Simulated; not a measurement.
# Relaxation around N on the O site in SrO

N on the O site in SrO, a crystal with space group Fm3̄m: charge state −1, in a supercell of 54 atoms. The atoms were relaxed with r²SCAN.

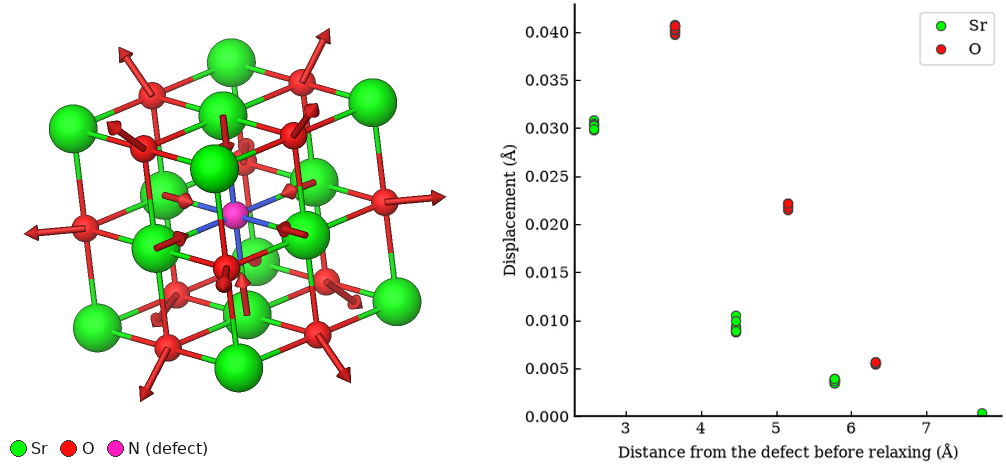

Left: the surroundings of the defect before relaxing, with arrows 37 times as long as the displacements. Right: how far each other atom moves.

The nearest neighbours of the N atom are six Sr. Their distance from it shrinks from 2.58 to 2.55 Å on average. The largest displacement of another atom is 0.04 Å; beyond 5.5 Å, half the shortest distance between a defect and its periodic image, no atom moves by more than 0.01 Å.

Measured cost: 91 s on 4 threads of Intel Xeon Platinum 8259CL at 2.50GHz (Skylake/Cascade Lake), shared host (relaxation of atoms, r2SCAN, Sr27NO26, 54 atoms, charge -1, k-mesh 1×1×1, cutoff 500 eV).
